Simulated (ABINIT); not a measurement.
Geometry relaxation of TaAl$_{3}$ (part 1 of 3)

System: TaAl$_{3}$ (I4/mmm, 4 atoms in the cell).
Method: Kohn-Sham DFT of a periodic cell, PBEsol, PseudoDojo NC SR PBEsol v0.4.1 standard, no spin polarisation (ABINIT 10.8.3).

The structure derives from an entry of the Crystallography Open Database.

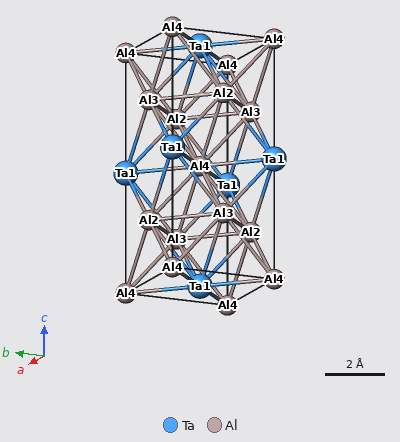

Fig. 1: The starting structure (ball-and-stick view of the cell 2 times as large as that of the calculation, set on its symmetry axes, seen at an oblique angle; atoms are numbered from 1 in the order of the input). An atom can appear more than once, as a periodic image.

### The input
```
# Pseudopotentials
pp_dirpath "./"
pseudos "Ta.upf, Al.upf"

# Structure
acell 9.5634262888 9.5634262888 9.5634262888
rprim
    -0.3795091723     0.3795091723     0.8437686746
     0.3795091723    -0.3795091723     0.8437686746
     0.3795091723     0.3795091723    -0.8437686746
ntypat 2
znucl 73 13
natom 4
typat 1 2 2 2
xcart
     0.0000000000     0.0000000000     8.0693195248
     3.6294079950     0.0000000000     4.0346597624
     0.0000000000     3.6294079950     4.0346597624
     0.0000000000     0.0000000000     0.0000000000
chkprim 0
chksymtnons 0
tolsym 1.0e-6

# Plane-wave basis
ecut 789.130201 eV

# k points
kptopt 1
ngkpt 8 8 8
nshiftk 1
shiftk 0.0 0.0 0.0

# Exchange and correlation
ixc -116133

# Bands and occupations
nband 15
occopt 3
tsmear 0.00183747

# SCF cycle
nstep 100
tolvrs 1.0e-10

# Output
iomode 3
prtwf 0
prtden 0
prteig 0
prtebands 0

# Relaxation
ionmov 2
ntime 60
tolmxf 0.0001
optcell 2
dilatmx 1.08
ecutsm 0.5
```

Run on 4 threads of Arm Neoverse V2, 24 GiB of memory available, shared host.

Command:
```bash
mpirun --bind-to none -np 4 abinit run.abi > log 2>&1
```

### What the program printed
```
.Version 10.8.3 of ABINIT
 Symmetries : space group I4/m m m (#139); Bravais tI (body-center tetrag.)
================================================================================
 Values of the parameters that define the memory need of the present run
     intxc =       0    ionmov =       2      iscf =       7    lmnmax =       8
     lnmax =       8     mgfft =      54  mpssoang =       4    mqgrid =    3001
     natom =       4  nloc_mem =       1    nspden =       1   nspinor =       1
    nsppol =       1      nsym =      16    n1xccc =    2501    ntypat =       2
    occopt =       3   xclevel =       2
       mpw =        4029          nfft =      157464          nkpt =          59
================================================================================
================================================================================

--------------------------------------------------------------------------------
------------- Echo of variables that govern the present computation ------------
--------------------------------------------------------------------------------
 -outvars: echo values of preprocessed input variables --------
            acell      9.5634262888E+00  9.5634262888E+00  9.5634262888E+00 Bohr
              amu      1.80947900E+02  2.69815390E+01
          chkprim           0
      chksymtnons           0
          dilatmx      1.08000000E+00
             ecut      2.90000000E+01 Hartree
           ecutsm      5.00000000E-01 Hartree
           ionmov           2
                       outvar_i_n : Printing only first  50 k-points.
              ixc     -116133
                       outvar_i_n : Printing only first  50 k-points.
         kptrlatt        8    0    0      0    8    0      0    0    8
          kptrlen      5.80705279E+01
            natom           4
            nband          15
            ngfft          54      54      54
             nkpt          59
            nstep         100
             nsym          16
            ntime          60
           ntypat           2
                       prtocc : prtvol=0, do not print more k-points.
           occopt           3
          optcell           2
           prtden           0
        prtebands           0
           prteig           0
            prtwf           0
            rprim     -3.7950917230E-01  3.7950917230E-01  8.4376867460E-01
                       3.7950917230E-01 -3.7950917230E-01  8.4376867460E-01
                       3.7950917230E-01  3.7950917230E-01 -8.4376867460E-01
          spgroup         139
           tolmxf      1.00000000E-04
           tolsym      1.00000000E-06
           tolvrs      1.00000000E-10
           tsmear      1.83747000E-03 Hartree
            typat      1  2  2  2
                       outvars : Printing only first  50 k-points.
           xangst     -3.8157445286E-18  1.7542120908E-17  4.2700999971E+00
                       1.9205999988E+00  1.1750094465E-16  2.1350499987E+00
                       3.3073037863E-16  1.9205999988E+00  2.1350499987E+00
                       6.8631881906E-18  6.8631881889E-18  2.4576305228E-10
            xcart     -7.2107121255E-18  3.3149804184E-17  8.0693195248E+00
                       3.6294079952E+00  2.2204460493E-16  4.0346597626E+00
                       6.2498983713E-16  3.6294079952E+00  4.0346597626E+00
                       1.2969546031E-17  1.2969546028E-17  4.6442486068E-10
             xred      5.0000000003E-01  5.0000000003E-01  3.5734604779E-18
                       2.5000000003E-01  7.5000000003E-01  5.0000000000E-01
                       7.5000000003E-01  2.5000000003E-01  5.0000000000E-01
                       2.8777202843E-11  2.8777202843E-11  3.5734604779E-18
            znucl       73.00000   13.00000

================================================================================

 chkinp: Checking input parameters for consistency.

================================================================================
== DATASET  1 ==================================================================

--- !DatasetInfo
iteration_state: {dtset: 1, }
dimensions: {natom: 4, nkpt: 59, mband: 15, nsppol: 1, nspinor: 1, nspden: 1, mpw: 4029, }
cutoff_energies: {ecut:  29.0, pawecutdg:  -1.0, }
electrons: {nelect:   2.20000000E+01, charge:   0.00000000E+00, occopt:   3.00000000E+00, tsmear:   1.83747000E-03, }
meta: {optdriver: 0, ionmov: 2, optcell: 2, iscf: 7, paral_kgb: 0, }
...

 Real(R)+Recip(G) space primitive vectors, cartesian coordinates (Bohr,Bohr^-1):
 R(1)= -3.6294080  3.6294080  8.0693195  G(1)=  0.0000000  0.1377635  0.0619631
 R(2)=  3.6294080 -3.6294080  8.0693195  G(2)=  0.1377635  0.0000000  0.0619631
 R(3)=  3.6294080  3.6294080 -8.0693195  G(3)=  0.1377635  0.1377635  0.0000000
 Unit cell volume ucvol=  4.2517575E+02 bohr^3
 Angles (23,13,12)=  1.35393434E+02  1.35393434E+02  6.49195029E+01 degrees

 getcut: wavevector=  0.0000  0.0000  0.0000  ngfft=  54  54  54
         ecut(hartree)=     33.826   => boxcut(ratio)=   2.15707

--- Pseudopotential description ------------------------------------------------
- pspini: atom type   1  psp file is ./Ta.upf
12 -116133 3 -1 1432                          pspcod,pspxc,lmax,lloc,mmax
     nproj     2     2     2     2

- pspini: atom type   2  psp file is ./Al.upf
12 -116133 2 -1 1876                          pspcod,pspxc,lmax,lloc,mmax
     nproj     2     2     2     0

   5.22787864E+02                                ecore*ucvol(ha*bohr**3)
--------------------------------------------------------------------------------

================================================================================

=== [ionmov= 2] Broyden-Fletcher-Goldfarb-Shanno method (forces)
================================================================================

--- Iteration: ( 1/60) Internal Cycle: (1/1)
--------------------------------------------------------------------------------

---SELF-CONSISTENT-FIELD CONVERGENCE--------------------------------------------

--- !BeginCycle
iteration_state: {dtset: 1, itime: 1, icycle: 1, }
solver: {iscf: 7, nstep: 100, nline: 4, wfoptalg: 0, }
tolerances: {tolvrs: 1.00E-10, }
...

     iter   Etot(hartree)      deltaE(h)  residm     vres2
 ETOT  1  -72.011756848189    -7.201E+01 9.820E-02 6.605E+01
 ETOT  2  -72.072339512774    -6.058E-02 2.091E-02 2.232E+02
 ETOT  3  -72.087908259430    -1.557E-02 4.960E-03 1.113E+01
 ETOT  4  -72.088654042632    -7.458E-04 2.699E-03 4.925E-02
 ETOT  5  -72.088658309219    -4.267E-06 5.565E-03 6.546E-04
 ETOT  6  -72.088658366014    -5.680E-08 1.774E-03 1.718E-06
 ETOT  7  -72.088658366270    -2.557E-10 2.753E-03 7.136E-08
 ETOT  8  -72.088658366276    -5.613E-12 7.274E-04 7.688E-10
 ETOT  9  -72.088658366276    -4.690E-13 7.013E-04 8.051E-12

 At SCF step    9       vres2   =  8.05E-12 < tolvrs=  1.00E-10 =>converged.

 Cartesian components of stress tensor (hartree/bohr^3)
  sigma(1 1)=  4.93630718E-05  sigma(3 2)=  0.00000000E+00
  sigma(2 2)=  4.93630718E-05  sigma(3 1)=  0.00000000E+00
  sigma(3 3)=  5.62267312E-05  sigma(2 1)=  0.00000000E+00

--- !ResultsGS
iteration_state: {dtset: 1, itime: 1, icycle: 1, }
comment   : Summary of ground state results
lattice_vectors:
- [ -3.6294080,   3.6294080,   8.0693195, ]
- [  3.6294080,  -3.6294080,   8.0693195, ]
- [  3.6294080,   3.6294080,  -8.0693195, ]
lattice_lengths: [   9.56343,    9.56343,    9.56343, ]
lattice_angles: [135.393, 135.393,  64.920, ] # degrees, (23, 13, 12)
lattice_volume:   4.2517575E+02
convergence: {deltae: -4.690E-13, res2:  8.051E-12, residm:  7.013E-04, diffor: null, }
etotal    :  -7.20886584E+01
entropy   :   0.00000000E+00
fermie    :   3.73039841E-01
cartesian_stress_tensor: # hartree/bohr^3
- [  4.93630718E-05,   0.00000000E+00,   0.00000000E+00, ]
- [  0.00000000E+00,   4.93630718E-05,   0.00000000E+00, ]
- [  0.00000000E+00,   0.00000000E+00,   5.62267312E-05, ]
pressure_GPa:  -1.5196E+00
xred      :
- [  5.0000E-01,   5.0000E-01,   3.5735E-18, Ta]
- [  2.5000E-01,   7.5000E-01,   5.0000E-01, Al]
- [  7.5000E-01,   2.5000E-01,   5.0000E-01, Al]
- [  2.8777E-11,   2.8777E-11,   3.5735E-18, Al]
cartesian_forces: # hartree/bohr
- [ -0.00000000E+00,  -0.00000000E+00,  -0.00000000E+00, ]
- [ -0.00000000E+00,  -0.00000000E+00,  -0.00000000E+00, ]
- [ -0.00000000E+00,  -0.00000000E+00,  -0.00000000E+00, ]
- [ -0.00000000E+00,  -0.00000000E+00,  -0.00000000E+00, ]
force_length_stats: {min:   0.00000000E+00, max:   0.00000000E+00, mean:   0.00000000E+00, }
...

 Integrated electronic density in atomic spheres:
 ------------------------------------------------
 Atom  Sphere_radius  Integrated_density
    1        2.00000          9.29249266
    2        2.00000          0.93182974
    3        2.00000          0.93182974
    4        2.00000          0.95691436

---OUTPUT-----------------------------------------------------------------------

 Cartesian coordinates (xcart) [bohr]
 -7.21071212546404E-18  3.31498041839167E-17  8.06931952480000E+00
  3.62940799521455E+00  2.22044604925031E-16  4.03465976263221E+00
  6.24989837129613E-16  3.62940799521455E+00  4.03465976263221E+00
  1.29695460308390E-17  1.29695460276137E-17  4.64424860676384E-10
 Reduced coordinates (xred)
  5.00000000028777E-01  5.00000000028777E-01  3.57346047794212E-18
  2.50000000028777E-01  7.50000000028777E-01  5.00000000000000E-01
  7.50000000028777E-01  2.50000000028777E-01  5.00000000000000E-01
  2.87772028428890E-11  2.87772028428890E-11  3.57346047794212E-18
 Cartesian forces (fcart) [Ha/bohr]; max,rms= 0.00000E+00 0.00000E+00 (free atoms)
 -0.00000000000000E+00 -0.00000000000000E+00 -0.00000000000000E+00
 -0.00000000000000E+00 -0.00000000000000E+00 -0.00000000000000E+00
 -0.00000000000000E+00 -0.00000000000000E+00 -0.00000000000000E+00
 -0.00000000000000E+00 -0.00000000000000E+00 -0.00000000000000E+00
 Gradient of E wrt nuclear positions in reduced coordinates (gred)
 -0.00000000000000E+00 -0.00000000000000E+00 -0.00000000000000E+00
 -0.00000000000000E+00 -0.00000000000000E+00 -0.00000000000000E+00
 -0.00000000000000E+00 -0.00000000000000E+00 -0.00000000000000E+00
 -0.00000000000000E+00 -0.00000000000000E+00 -0.00000000000000E+00
 Scale of Primitive Cell (acell) [bohr]
  9.56342628880000E+00  9.56342628880000E+00  9.56342628880000E+00
 Real space primitive translations (rprimd) [bohr]
 -3.62940799521455E+00  3.62940799521455E+00  8.06931952433557E+00
  3.62940799521455E+00 -3.62940799521455E+00  8.06931952433557E+00
  3.62940799521455E+00  3.62940799521455E+00 -8.06931952433557E+00
 Unitary Cell Volume (ucvol) [Bohr^3]=  4.25175750792607E+02
 Angles (23,13,12)= [degrees]
  1.35393434041712E+02  1.35393434041712E+02  6.49195028520351E+01
 Lengths [Bohr]
  9.56342628858914E+00  9.56342628858914E+00  9.56342628858914E+00
 Stress tensor in cartesian coordinates (strten) [Ha/bohr^3]
  4.93630718206022E-05  0.00000000000000E+00  0.00000000000000E+00
  0.00000000000000E+00  4.93630718206004E-05  0.00000000000000E+00
  0.00000000000000E+00  0.00000000000000E+00  5.62267311811147E-05
 Total energy (etotal) [Ha]= -7.20886583662763E+01

--- Iteration: ( 2/60) Internal Cycle: (1/1)
--------------------------------------------------------------------------------

---SELF-CONSISTENT-FIELD CONVERGENCE--------------------------------------------

--- !BeginCycle
iteration_state: {dtset: 1, itime: 2, icycle: 1, }
solver: {iscf: 7, nstep: 100, nline: 4, wfoptalg: 0, }
tolerances: {tolvrs: 1.00E-10, }
...

     iter   Etot(hartree)      deltaE(h)  residm     vres2
 ETOT  1  -72.086941639018    -7.209E+01 5.387E+02 2.476E+01
 ETOT  2  -72.087111391515    -1.698E-04 2.960E+01 2.156E+01
 ETOT  3  -72.088739312729    -1.628E-03 1.087E+01 2.968E-04
 ETOT  4  -72.088739895579    -5.829E-07 3.885E+01 2.544E-05
 ETOT  5  -72.088739902298    -6.720E-09 1.144E+01 2.031E-05
 ETOT  6  -72.088739903920    -1.622E-09 1.507E+01 5.537E-09
 ETOT  7  -72.088739903923    -3.098E-12 4.669E+00 7.795E-09
 ETOT  8  -72.088739903923     2.132E-13 5.185E+00 1.008E-11

 At SCF step    8       vres2   =  1.01E-11 < tolvrs=  1.00E-10 =>converged.
```

The PBEsol cell relaxation behind this (4 atoms in its input) took 2.7 min of wall time on 4 MPI ranks of Arm Neoverse V2. The machine was shared with other jobs.
